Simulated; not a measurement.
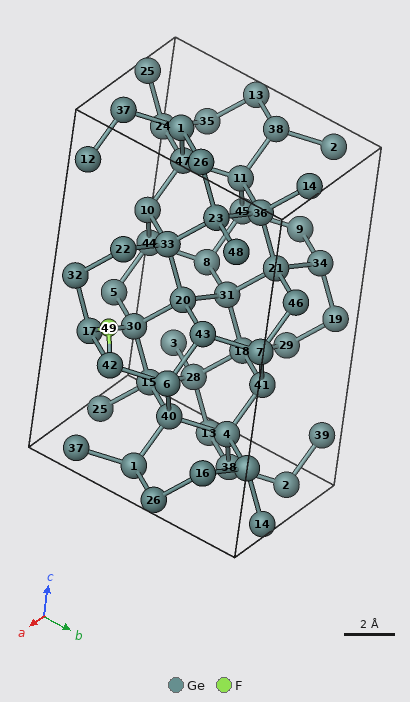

The starting structure (ball-and-stick view of the cell of the calculation, seen slightly off an axis; atoms are numbered from 1 in the order of the input). An atom can appear more than once, as a periodic image.

## Run report: Ge₄₈F, geometry relaxation (part 1 of 3)

- system: Ge₄₈F (defect cell, 49 atoms in the cell)
- method: DFT PBE, scalar-relativistic, plane waves, PAW, spin-polarised

The structure derives from a Materials Project entry. Figures and captions count atoms from 1; the log counts them from 0 in places.

### The input
```yaml
crystal:
  lattice:
    - [-5.996379, 3.462011, 6.599378]
    - [5.996379, -3.462011, 6.599378]
    - [5.996379, 10.386033, -6.599378]
  atoms:
    - { symbol: Ge, position: [0.698117, 0.364784, 0.0] }
    - { symbol: Ge, position: [0.198117, 0.864784, 0.0] }
    - { symbol: Ge, position: [0.03145, 0.198117, 0.166667] }
    - { symbol: Ge, position: [0.53145, 0.698117, 0.166667] }
    - { symbol: Ge, position: [0.364784, 0.031451, 0.333333] }
    - { symbol: Ge, position: [0.864784, 0.531451, 0.333333] }
    - { symbol: Ge, position: [0.698117, 0.864784, 0.5] }
    - { symbol: Ge, position: [0.1937524867, 0.3632793001, 0.4940189862], spin: 0.5 }
    - { symbol: Ge, position: [0.03145, 0.698117, 0.666667] }
    - { symbol: Ge, position: [0.53145, 0.198117, 0.666667] }
    - { symbol: Ge, position: [0.364784, 0.531451, 0.833333] }
    - { symbol: Ge, position: [0.864784, 0.031451, 0.833333] }
    - { symbol: Ge, position: [0.114784, 0.448117, 0.0] }
    - { symbol: Ge, position: [0.614784, 0.948117, 0.0] }
    - { symbol: Ge, position: [0.448117, 0.28145, 0.166667] }
    - { symbol: Ge, position: [0.948117, 0.78145, 0.166667] }
    - { symbol: Ge, position: [0.7791239714, 0.1133189876, 0.3339181757], spin: 0.5 }
    - { symbol: Ge, position: [0.281451, 0.614784, 0.333333] }
    - { symbol: Ge, position: [0.114784, 0.948117, 0.5] }
    - { symbol: Ge, position: [0.614784, 0.448117, 0.5] }
    - { symbol: Ge, position: [0.448117, 0.78145, 0.666667] }
    - { symbol: Ge, position: [0.948117, 0.28145, 0.666667] }
    - { symbol: Ge, position: [0.781451, 0.614784, 0.833333] }
    - { symbol: Ge, position: [0.281451, 0.114784, 0.833333] }
    - { symbol: Ge, position: [0.385216, 0.051883, 0.0] }
    - { symbol: Ge, position: [0.885216, 0.551883, 0.0] }
    - { symbol: Ge, position: [0.718549, 0.885216, 0.166667] }
    - { symbol: Ge, position: [0.218549, 0.385216, 0.166667] }
    - { symbol: Ge, position: [0.051883, 0.71855, 0.333333] }
    - { symbol: Ge, position: [0.551883, 0.21855, 0.333333] }
    - { symbol: Ge, position: [0.385216, 0.551883, 0.5] }
    - { symbol: Ge, position: [0.8857742718, 0.0562950546, 0.5023002825], spin: 0.5 }
    - { symbol: Ge, position: [0.718549, 0.385216, 0.666667] }
    - { symbol: Ge, position: [0.218549, 0.885216, 0.666667] }
    - { symbol: Ge, position: [0.051883, 0.21855, 0.833333] }
    - { symbol: Ge, position: [0.551883, 0.71855, 0.833333] }
    - { symbol: Ge, position: [0.801883, 0.135216, 0.0] }
    - { symbol: Ge, position: [0.301883, 0.635216, 0.0] }
    - { symbol: Ge, position: [0.135216, 0.968549, 0.166667] }
    - { symbol: Ge, position: [0.635216, 0.468549, 0.166667] }
    - { symbol: Ge, position: [0.46855, 0.801883, 0.333333] }
    - { symbol: Ge, position: [0.9715093073, 0.3038937614, 0.3357859358], spin: 0.5 }
    - { symbol: Ge, position: [0.801883, 0.635216, 0.5] }
    - { symbol: Ge, position: [0.301883, 0.135216, 0.5] }
    - { symbol: Ge, position: [0.135216, 0.468549, 0.666667] }
    - { symbol: Ge, position: [0.635216, 0.968549, 0.666667] }
    - { symbol: Ge, position: [0.46855, 0.301883, 0.833333] }
    - { symbol: Ge, position: [0.96855, 0.801883, 0.833333] }
    - { symbol: F, position: [0.9158442307, 0.2524238283, 0.4183810612], spin: 0.5 }
magnetization:
  spin_polarized: true
basis:
  ecutwfc: 420
  fft_grid_basis: typed
kpoints:
  mp_grid: { grid: [2, 2, 2] }
hamiltonian:
  xc: pbe
  pseudopotentials: { kind: paw }
scf:
  occupations: { method: gaussian, width: 0.05 }
output:
  forces: true
  stress: false
  eigenvalues: false
  bader: false
  write_density: false
  volumetric_format: npy
  populations: true
relax:
  adjacent_minimum: "off"
  max_steps: 30
  f_tol: 0.05
```

Hardware: 8 threads of Intel Xeon (Granite Rapids), 32 GiB of memory available, shared host.

Launched with:
```bash
dft run input.yaml --threads 8 --pin off --max-ram 16384MiB --backend cpu --events-out ev --progress --plain --runs-dir out
```

### Log
```
settings of this run that can trade accuracy for cost: output.eigenvalues: false. Do not mix this run's numbers with those of runs without the same settings; the input reference describes each key
Engine: dft, x86_64-unknown-linux-gnu
Pseudopotentials: kind: paw
Pseudopotential: Ge, paw, valence charge 14, recommended cutoff 420 eV (normal), Ge.paw
Pseudopotential: F, paw, valence charge 7, recommended cutoff 420 eV (normal), F.paw
Functional definition: PBE
  parameter kappa = 0.804
  parameter beta = 0.06672455060314922
  exchange = pbe_x(kappa = kappa, mu = beta*pi^2/3)
  correlation = pbe_c(beta = beta)
Crystal: 49 atoms, lattice volume = 1096.000 Å³
Basis set: ecut = 420 eV, 21365 PW (Γ), exchange–correlation on 128×128×192 points (8 copies of the dense FFT grid, shifted against one another)
Bands: 409, of which v1, the nominal top of the filled ones, is band 340 counted from 1 (339 counted from 0)
Symmetry: 1 space group operations
Space group: P1 (ITA 1), of the structure as read, at distance tolerance 1.0e-4 Å
Magnetic group: BNS 1.1 (UNI 1), of the structure as read, at distance tolerance 1.0e-4 Å
k-points: 8
Non-local potential: Ge, projectors of the file, l = 0: 2, l = 1: 2, l = 2: 3, l = 3: 1
Non-local potential: F, projectors of the file, l = 0: 2, l = 1: 2, l = 2: 1
PAW form: soft (Blöchl's): semilocal exchange-correlation on the pseudo side does not see the compensation charge
PAW one-centre angular grid: Ge, 590 points (default); XC on 64 Gauss nodes
PAW one-centre angular grid: F, 110 points (default); XC on 64 Gauss nodes
Initial density: superposition of atomic densities (chi_scale 0.1, normalization cell, long waves 3 % of neutral atoms (reshape's long-wave potential 1.03 eV rms, cloud 1.77 Å wide))
Starting moments: Σ|m| = 2.5 μB on 5 of 49 sites
Initial wavefunctions: pseudopotential atomic-orbital guess
Functional: x = pbe(κ = 0.804, μ = 0.2195149727645171), c = pbe(β = 0.06672455060314922)
SCF iter   1: F=—  HF=-207001.395790 eV  |F-HF|=—  |Δ(HF+E_count)|=         —  Δρ=7.30e-2 (↑7.30e-2 ↓6.43e-2)  dr2=4.82e2  dr2_m=2.16e0  M=0.324 μB ∫|m|=0.421 μB  β_m=0.30  ethr=3.10e-3  ⟨swp⟩=6.3  Hψ=19073  notcnv=0  defer=304
preconditioner: auto → Kerker (q_TF=auto, 2.519 Å⁻¹)  [metal: Δε(μ)=0.005 eV  Ē_g=22.472 eV  σ=0.050 eV  W_gap=0.06  n_scr=300 (ndim 8)  ℏωp=29.2 eV  f_vac=0.008  D(μ)=27.31/eV (n_scr^D=184)]
spin=Collinear: Kerker preconditioning applied to the charge; magnetization (m = ρ↑ − ρ↓) channel mixes plain (no charge-response kernel on spin).
SCF iter   2: F=—  HF=-206971.293389 eV  |F-HF|=—  |Δ(HF+E_count)|=    3.01e1  Δρ=2.41e-2 (↑2.19e-2 ↓2.41e-2)  dr2=6.19e1  dr2_m=1.12e0  M=0.034 μB ∫|m|=0.197 μB  β_m=0.30  ethr=3.10e-3  ⟨swp⟩=5.1  Hψ=15197  notcnv=0  defer=956
SCF iter   3: F=—  HF=-206968.071349 eV  |F-HF|=—  |Δ(HF+E_count)|=    3.22e0  Δρ=1.65e-2 (↑1.60e-2 ↓1.65e-2)  dr2=4.55e1  dr2_m=5.62e-1  M=0.030 μB ∫|m|=0.154 μB  β_m=0.30  ethr=3.10e-3  ⟨swp⟩=3.1  Hψ=12647  notcnv=0  defer=981
SCF iter   4: F=—  HF=-206961.053467 eV  |F-HF|=—  |Δ(HF+E_count)|=    7.02e0  Δρ=1.21e-2 (↑1.21e-2 ↓8.78e-3)  dr2=7.02e0  dr2_m=2.76e-1  M=0.198 μB ∫|m|=0.235 μB  β_m=0.30  ethr=3.10e-3  ⟨swp⟩=5.6  Hψ=16904  notcnv=0  defer=985
SCF iter   5: F=—  HF=-206960.525941 eV  |F-HF|=—  |Δ(HF+E_count)|=   5.28e-1  Δρ=7.41e-3 (↑7.41e-3 ↓5.67e-3)  dr2=3.28e0  dr2_m=1.42e-1  M=0.120 μB ∫|m|=0.161 μB  β_m=0.30  ethr=1.03e-3  ⟨swp⟩=3.1  Hψ=12022  notcnv=0  defer=999
SCF iter   6: F=—  HF=-206960.366336 eV  |F-HF|=—  |Δ(HF+E_count)|=   1.60e-1  Δρ=6.52e-3 (↑4.75e-3 ↓6.52e-3)  dr2=9.85e-1  dr2_m=7.34e-2  M=0.046 μB ∫|m|=0.092 μB  β_m=0.30  ethr=4.83e-4  ⟨swp⟩=4.8  Hψ=13014  notcnv=0  defer=995
SCF iter   7: F=—  HF=-206960.198558 eV  |F-HF|=—  |Δ(HF+E_count)|=   1.68e-1  Δρ=2.93e-3 (↑2.01e-3 ↓2.93e-3)  dr2=2.44e-1  dr2_m=3.70e-2  M=0.048 μB ∫|m|=0.082 μB  β_m=0.30  ethr=1.45e-4  ⟨swp⟩=3.9  Hψ=12137  notcnv=0  defer=987
Mixer restart at iter 7: flushing history
spin-set hold released at iteration 7 (site moments contracting): the magnetisation degrees of freedom join the quasi-Newton model from the next iteration; the mixer history was flushed
SCF iter   8: F=—  HF=-206960.199120 eV  |F-HF|=—  |Δ(HF+E_count)|=   5.62e-4  Δρ=2.06e-3 (↑1.56e-3 ↓2.06e-3)  dr2=1.72e-1  dr2_m=1.88e-2  M=0.048 μB ∫|m|=0.073 μB  β_m=0.65  ethr=3.59e-5  ⟨swp⟩=2.1  Hψ=8762  notcnv=0  defer=985
preconditioner: auto → Resta (q_TF=auto, 2.519 Å⁻¹)  ε∞=2.7  [insulator: Δε(μ)=0.048 eV  Ē_g=22.513 eV  σ=0.050 eV  W_gap=0.50  n_scr=300 (ndim 8)  ℏωp=29.2 eV  f_vac=0.069  D(μ)=6.04/eV (n_scr^D=14)  ε∞_Penn≈2.7]
spin=Collinear: Resta preconditioning applied to the charge; magnetization (m = ρ↑ − ρ↓) channel mixes plain (no charge-response kernel on spin).
SCF iter   9: F=—  HF=-206960.210793 eV  |F-HF|=—  |Δ(HF+E_count)|=   1.17e-2  Δρ=7.47e-4 (↑6.57e-4 ↓7.47e-4)  dr2=8.30e-2  dr2_m=5.00e-5  M=0.027 μB ∫|m|=0.036 μB  β_m=0.55  ethr=2.54e-5  ⟨swp⟩=3.4  Hψ=11202  notcnv=0  defer=990
SCF iter  10: F=—  HF=-206960.202963 eV  |F-HF|=—  |Δ(HF+E_count)|=   7.83e-3  Δρ=2.47e-4 (↑2.41e-4 ↓2.47e-4)  dr2=7.02e-3  dr2_m=8.95e-5  M=0.030 μB ∫|m|=0.035 μB  β_m=0.66  ethr=1.22e-5  ⟨swp⟩=2.8  Hψ=11211  notcnv=0  defer=985
SCF iter  11: F=—  HF=-206960.205719 eV  |F-HF|=—  |Δ(HF+E_count)|=   2.76e-3  Δρ=1.78e-4 (↑1.76e-4 ↓1.78e-4)  dr2=2.11e-3  dr2_m=1.89e-5  M=0.021 μB ∫|m|=0.026 μB  β_m=0.63  ethr=1.03e-6  ⟨swp⟩=2.1  Hψ=11929  notcnv=0  defer=985
SCF iter  12: F=—  HF=-206960.206147 eV  |F-HF|=—  |Δ(HF+E_count)|=   4.29e-4  Δρ=5.68e-5 (↑5.68e-5 ↓5.54e-5)  dr2=5.75e-4  dr2_m=2.03e-6  M=0.018 μB ∫|m|=0.021 μB  β_m=0.54  ethr=3.10e-7  ⟨swp⟩=2.6  Hψ=11069  notcnv=0  defer=985
SCF iter  13: F=—  HF=-206960.206163 eV  |F-HF|=—  |Δ(HF+E_count)|=   1.55e-5  Δρ=2.80e-5 (↑2.42e-5 ↓2.80e-5)  dr2=2.97e-5  dr2_m=1.75e-6  M=0.015 μB ∫|m|=0.018 μB  β_m=0.69  ethr=9.20e-9  ⟨swp⟩=3.1  Hψ=19263  notcnv=0
SCF iter  14: F=—  HF=-206960.206202 eV  |F-HF|=—  |Δ(HF+E_count)|=   3.91e-5  Δρ=1.35e-5 (↑1.22e-5 ↓1.35e-5)  dr2=4.59e-6  dr2_m=8.74e-7  M=0.012 μB ∫|m|=0.014 μB  β_m=0.84  ethr=4.38e-9  ⟨swp⟩=4.1  Hψ=15515  notcnv=0
SCF iter  15: F=—  HF=-206960.206214 eV  |F-HF|=—  |Δ(HF+E_count)|=   1.21e-5  Δρ=8.98e-6 (↑8.98e-6 ↓6.82e-6)  dr2=3.08e-6  dr2_m=4.63e-7  M=0.009 μB ∫|m|=0.010 μB  β_m=0.75  ethr=6.76e-10  ⟨swp⟩=4.1  Hψ=13633  notcnv=0
SCF iter  16: F=-206960.206215 eV  HF=-206960.206215 eV  |F-HF|=4.85e-7  |Δ(HF+E_count)|=   1.01e-6  Δρ=6.42e-6 (↑5.28e-6 ↓6.42e-6)  dr2=1.93e-7  dr2_m=3.32e-7  M=0.007 μB ∫|m|=0.009 μB  ethr=4.53e-10  ⟨swp⟩=3.4  Hψ=12667  notcnv=0
WARN: the starting moments were not kept: the SCF closed with an absolute magnetisation of 8.5e-3 μB, where they sum to 2.5 μB in size (5 sites). That is at most 0.1 of that sum. Measured as dr2_m measures the in/out step, that magnetisation stands 3.5e-6 eV from none, at or under the dr2_threshold of 6.3e-5 eV: it is no larger than a step whose dr2_m would equal this threshold. The system may hold no moment; this SCF shows only that its start led to no more than that. To try another start: raise the starting moments (crystal.atoms[].spin, magnetization.per_species, magnetization.initial_magnetization, or on a non-collinear deck that types none of these the spinor_matrix: blocks that start its atoms; where the total moment is fixed, keep their sum and leave initial_magnetization as it is; typed ones take the place of any that the run laid by itself, positive ones on a crystal's lanthanoids without a Hubbard term where scf.initial_density.shell_occupations: [] is typed) or, if the notice of its spin-set hold's release reads "site moments contracting" or "site moments show no strong build", lengthen the hold (scf.mixing.spin_hold: { on: { confirm: 4 } }). Each may lead to a state that holds a moment. A second SCF, from the converged charge density, with the starting moments and any scf.initial_density.shell_occupations laid on it anew, would have followed, and was not run: the deck does not ask for one (magnetization.retry_lost_moments is false, the default). To let it run, set magnetization.retry_lost_moments: true and run the deck again, where that key's refused combinations let it; where memory then withholds it, that run's warning says so.
SCF 1 converged in 16 iterations: F = -206960.206215 eV  dr2 = 1.93e-7
  greatest PAW one-centre occupation: 0.999 electrons in one spin orbital (limit 2), on the Ge atom at site 16 (counted from 0), in its partial waves of l = 2
relax step   1: F+E_penalty+E_count = -206960.20621536 eV  Δ(F+E_penalty+E_count) = +0.000e0 eV  max|allowed force component| = 1.022e1 eV/Å  Δτ_max = 0.0000 Å  (16 SCF iters, dr2 threshold 6.25e-5 eV, accepted)
Initial density: handed on by an earlier stage of this run
Starting moments: Σ|m| = 2.5 μB on 5 of 49 sites; this step starts from the density that it was given
Initial wavefunctions: those handed on with the density
iter 1 solved again at ethr=1.33e-4 eV; its pass at ethr=3.10e-3 eV (dr2=9.02e-1 eV) is discarded
SCF iter   1: F=—  HF=-206962.712626 eV  |F-HF|=—  |Δ(HF+E_count)|=         —  Δρ=7.22e-3 (↑7.12e-3 ↓7.22e-3)  dr2=9.05e-1  dr2_m=3.39e-1  M=-0.042 μB ∫|m|=0.104 μB  β_m=0.30  ethr=1.33e-4  ⟨swp⟩=1.0  Hψ=27904  notcnv=0  defer=729
preconditioner: auto → Kerker (q_TF=auto, 2.519 Å⁻¹)  [metal: Δε(μ)=0.027 eV  Ē_g=22.421 eV  σ=0.050 eV  W_gap=0.29  n_scr=300 (ndim 8)  ℏωp=29.2 eV  f_vac=0.067  D(μ)=9.26/eV (n_scr^D=32)]
spin=Collinear: Kerker preconditioning applied to the charge; magnetization (m = ρ↑ − ρ↓) channel mixes plain (no charge-response kernel on spin).
SCF iter   2: F=—  HF=-206962.745747 eV  |F-HF|=—  |Δ(HF+E_count)|=   3.31e-2  Δρ=5.11e-3 (↑4.99e-3 ↓5.11e-3)  dr2=5.73e-1  dr2_m=1.70e-1  M=-0.041 μB ∫|m|=0.086 μB  β_m=0.65  ethr=1.33e-4  ⟨swp⟩=2.0  Hψ=10831  notcnv=0  defer=729
SCF iter   3: F=—  HF=-206962.737053 eV  |F-HF|=—  |Δ(HF+E_count)|=   8.69e-3  Δρ=9.63e-4 (↑9.63e-4 ↓8.89e-4)  dr2=7.26e-2  dr2_m=1.08e-4  M=-0.051 μB ∫|m|=0.054 μB  β_m=0.65  ethr=8.44e-5  ⟨swp⟩=2.0  Hψ=11126  notcnv=0  defer=729
SCF iter   4: F=—  HF=-206962.728471 eV  |F-HF|=—  |Δ(HF+E_count)|=   8.58e-3  Δρ=4.55e-4 (↑4.45e-4 ↓4.55e-4)  dr2=2.79e-2  dr2_m=5.05e-4  M=-0.056 μB ∫|m|=0.059 μB  β_m=0.82  ethr=1.07e-5  ⟨swp⟩=2.0  Hψ=11970  notcnv=0  defer=981
SCF iter   5: F=—  HF=-206962.726125 eV  |F-HF|=—  |Δ(HF+E_count)|=   2.35e-3  Δρ=1.58e-4 (↑1.46e-4 ↓1.58e-4)  dr2=2.84e-3  dr2_m=2.27e-5  M=-0.079 μB ∫|m|=0.084 μB  β_m=0.91  ethr=4.11e-6  ⟨swp⟩=2.0  Hψ=11003  notcnv=0  defer=981
SCF iter   6: F=—  HF=-206962.726763 eV  |F-HF|=—  |Δ(HF+E_count)|=   6.38e-4  Δρ=9.15e-5 (↑7.76e-5 ↓9.15e-5)  dr2=6.15e-4  dr2_m=1.79e-5  M=-0.104 μB ∫|m|=0.110 μB  β_m=0.87  ethr=4.18e-7  ⟨swp⟩=2.0  Hψ=11003  notcnv=0  defer=981
SCF iter   7: F=—  HF=-206962.726884 eV  |F-HF|=—  |Δ(HF+E_count)|=   1.21e-4  Δρ=6.77e-5 (↑6.50e-5 ↓6.77e-5)  dr2=1.69e-4  dr2_m=2.58e-5  M=-0.126 μB ∫|m|=0.133 μB  β_m=0.83  ethr=9.06e-8  ⟨swp⟩=2.0  Hψ=11003  notcnv=0  defer=981
SCF iter   8: F=—  HF=-206962.727024 eV  |F-HF|=—  |Δ(HF+E_count)|=   1.40e-4  Δρ=6.96e-5 (↑6.96e-5 ↓5.24e-5)  dr2=3.38e-5  dr2_m=3.41e-5  M=-0.156 μB ∫|m|=0.165 μB  β_m=0.92  ethr=2.49e-8  ⟨swp⟩=2.6  Hψ=11013  notcnv=0  defer=981
SCF iter   9: F=—  HF=-206962.727286 eV  |F-HF|=—  |Δ(HF+E_count)|=   2.62e-4  Δρ=7.22e-5 (↑7.22e-5 ↓5.10e-5)  dr2=2.78e-5  dr2_m=3.75e-5  M=-0.208 μB ∫|m|=0.221 μB  β_m=0.96  ethr=4.98e-9  ⟨swp⟩=4.0  Hψ=18994  notcnv=0
SCF iter  10: F=—  HF=-206962.727454 eV  |F-HF|=—  |Δ(HF+E_count)|=   1.68e-4  Δρ=6.94e-5 (↑6.94e-5 ↓4.09e-5)  dr2=3.81e-5  dr2_m=2.95e-5  M=-0.239 μB ∫|m|=0.255 μB  β_m=0.71  ethr=4.09e-9  ⟨swp⟩=1.0  Hψ=18703  notcnv=0
SCF iter  11: F=—  HF=-206962.727651 eV  |F-HF|=—  |Δ(HF+E_count)|=   1.97e-4  Δρ=4.45e-5 (↑4.45e-5 ↓1.99e-5)  dr2=6.11e-5  dr2_m=9.10e-6  M=-0.286 μB ∫|m|=0.307 μB  β_m=0.99  ethr=4.09e-9  ⟨swp⟩=1.0  Hψ=19171  notcnv=0
iter 12 did not close the SCF: its close was put off for a magnetic moment that had not settled (scf_convergence_deferred on its scf_iter line)
SCF iter  12: F=-206962.727679 eV  HF=-206962.727693 eV  |F-HF|=1.37e-5  |Δ(HF+E_count)|=   4.19e-5  Δρ=1.69e-5 (↑1.69e-5 ↓1.65e-5)  dr2=2.05e-5  dr2_m=1.91e-6  M=-0.305 μB ∫|m|=0.329 μB  β_m=0.99  ethr=4.09e-9  ⟨swp⟩=1.1  Hψ=18154  notcnv=0
SCF iter  13: F=-206962.727697 eV  HF=-206962.727704 eV  |F-HF|=6.92e-6  |Δ(HF+E_count)|=   1.09e-5  Δρ=1.46e-5 (↑1.46e-5 ↓9.06e-6)  dr2=8.13e-6  dr2_m=2.45e-7  M=-0.317 μB ∫|m|=0.342 μB  ethr=3.02e-9  ⟨swp⟩=1.0  Hψ=17621  notcnv=0
SCF 2 converged in 13 iterations: F = -206962.727697 eV  dr2 = 8.13e-6
  greatest PAW one-centre occupation: 0.999 electrons in one spin orbital (limit 2), on the Ge atom at site 41 (counted from 0), in its partial waves of l = 2
```

Run time: the run behind this (49 atoms in its input) took 11 min of wall time on 8 threads of Intel Xeon 6975P-C (Granite Rapids). The machine was shared, and the program was a development build.
